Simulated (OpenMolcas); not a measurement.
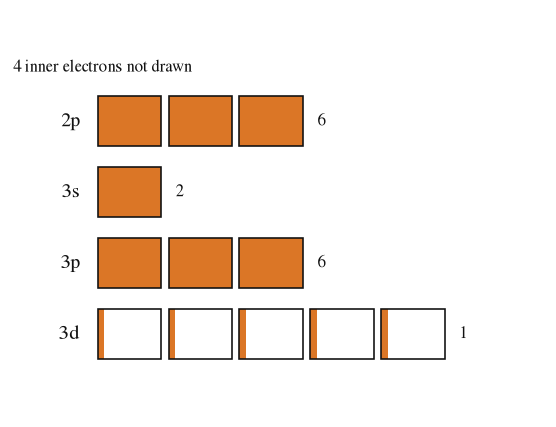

**Figure 1.** The outer shells of the leading configuration of the lowest level: a box for each of the 2l + 1 orbitals, shaded by the share of the shell that is filled, with the electron count at the right.

**Multiconfigurational calculation for Ti³⁺**

- system: Ti³⁺, among 4 point charges of −1 e at 1.72 Å, square (D4h), whose field is part of the energies.
- method: state-averaged SS-CASPT2, IPEA shift 0.25, imaginary shift 0.1 hartree, closed shells 3s 3p correlated, active space 1 electron in the shell 3d, basis ANO-RCC-VDZP, DKH2 scalar Hamiltonian, spin-orbit coupling by RASSI with atomic mean-field integrals (OpenMolcas)

Results in brief:

| quantity | value |
| --- | --- |
| outcome | converged |
| energy of the lowest spin-free term | −855.01860 hartree |
| energy of the lowest spin-orbit level | −855.01866 hartree |
| CASPT2 correlation energy | −0.2100 hartree |
| largest spread among components of a term | 0.0 cm⁻¹ |
| lowest reference weight | 0.960 |
| hardware | 1 thread of Arm Neoverse N1, 24 GiB of memory available, shared host |
| wall time | 0.67 s |

Remarks:

Caveats: point charges lack covalency, field too small at true ligand charges.

The input:
```
&GATEWAY
Coord
1

Ti 0.0 0.0 0.0
Basis=ANO-RCC-VDZP
Group=XYZ
NoMove
AngMom=0.0 0.0 0.0
AMFI
XField
2 Angstrom 0
1.720000 0.000000 0.000000 -1.000000
0.000000 1.720000 0.000000 -1.000000
&SEWARD
&RASSCF
FileOrb=start.orb
Symmetry=1
Spin=2
nActEl=1 0 0
Inactive=3 6
Ras2=5 0
CIRoot=5 5 1
SDav=5
CIMx=300
Iter=120 100
PrWF=0.3
OrbListing=Nothing
MaxOrb=0
>>> COPY $Project.JobIph JOB001
&RASSI
NrOfJobIphs=1 5
1 2 3 4 5
IphNames
JOB001
EJob
SpinOrbit
DIPRint=1.0
SOCoupling=1000.0
Subsets=2
Property=9
'ANGMOM' 1 'ANGMOM' 2 'ANGMOM' 3 'MLTPL  1' 1 'MLTPL  1' 2 'MLTPL  1' 3
'AMFI' 1 'AMFI' 2 'AMFI' 3
SOProperty=3
'ANGMOM' 1 'ANGMOM' 2 'ANGMOM' 3
>>> COPY JOB001 $Project.JobIph
&CASPT2
Multistate=5 1 2 3 4 5
NoMult
Frozen=2 3
IPEA=0.25
Imaginary=0.1
MaxIter=60
WThr=0.0 0.3 0.05
PrWF=0.5
NoMix
```

The file start.orb holds starting orbitals from an earlier step. A driver script formed the levels outside the program, from RASSI's spin-orbit matrix and the CASPT2 energies (for multi-state variants, the effective Hamiltonian), averaged over the components of each term or state. The log and the time are those of the CASPT2 step.

Launched with:
```bash
OMP_NUM_THREADS=1 MOLCAS_MEM=1689 MOLCAS_PROJECT=a pymolcas a.inp > a.log  # once for each step of the input, in one work folder
```

Log (extracts):
```
--- CASPT2 ---
Orbital specifications:
      -----------------------

      Symmetry species                           1   2
                                                ag  au
      Frozen orbitals                            2   3
      Inactive orbitals                          1   3
      Active orbitals                            5   0
      Secondary orbitals                         7  13
      Deleted orbitals                           0   0
      Number of basis functions                 15  19
Type of calculation                        SS-CASPT2
      Fock operator                              state-specific
      IPEA shift                                 0.25
      Real shift                                 0.00
      Imaginary shift                            0.10
      The input orbitals will be transformed to quasi-canonical
Reference energy:        -854.8086386452
      E2 (Non-variational):      -0.2098749356
      Shift correction:          -0.0000876097
      E2 (Variational):          -0.2099625453
      Total energy:            -855.0186011905
      Residual norm:              0.0000009552
      Reference weight:           0.96038
      Contributions to the CASPT2 correlation energy
      Active & Virtual Only:         -0.0000000002
      One Inactive Excited:          -0.0401435676
      Two Inactive Excited:          -0.1697313678
Reference energy:        -854.7987323878
      E2 (Non-variational):      -0.2088164926
      Shift correction:          -0.0000864057
      E2 (Variational):          -0.2089028983
      Total energy:            -855.0076352861
      Residual norm:              0.0000000499
      Reference weight:           0.96073
      Contributions to the CASPT2 correlation energy
      Active & Virtual Only:          0.0000000000
      One Inactive Excited:          -0.0399081180
      Two Inactive Excited:          -0.1689083746
::    CASPT2 Root  1     Total energy:   -855.01860119
::    CASPT2 Root  2     Total energy:   -855.00763529
::    CASPT2 Root  3     Total energy:   -855.00763529
::    CASPT2 Root  4     Total energy:   -854.97205783
::    CASPT2 Root  5     Total energy:   -854.94053151
```

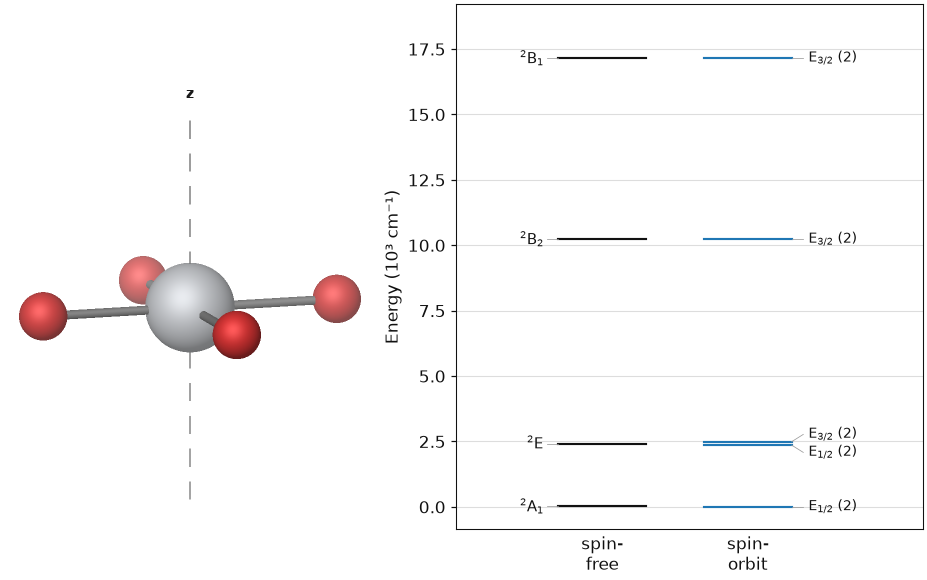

**Figure 2.** Ti³⁺ (3d) among 4 point charges of −1 e at 1.72 Å, arranged as: square (D4h), with its levels. Labels give the representation in O, Td, D4 or D3 as the site allows (double group for half-integer spin) where it could be assigned and, in brackets, the degeneracy; spin-free states, where drawn, share the zero of the spin-orbit levels. The ground level is E₁/₂, a Kramers doublet, 100 % from states of spin multiplicity 2. Its principal g values are 1.64, 1.64 and 1.99. The next level lies at 2,360 cm⁻¹ (E₁/₂). The lowest spin-free state is ²A₁, from the free-ion D term; of the same spin there follow at 2,410 cm⁻¹ (²E), 10,200 cm⁻¹ (²B₂) and 17,100 cm⁻¹ (²B₁) above it.
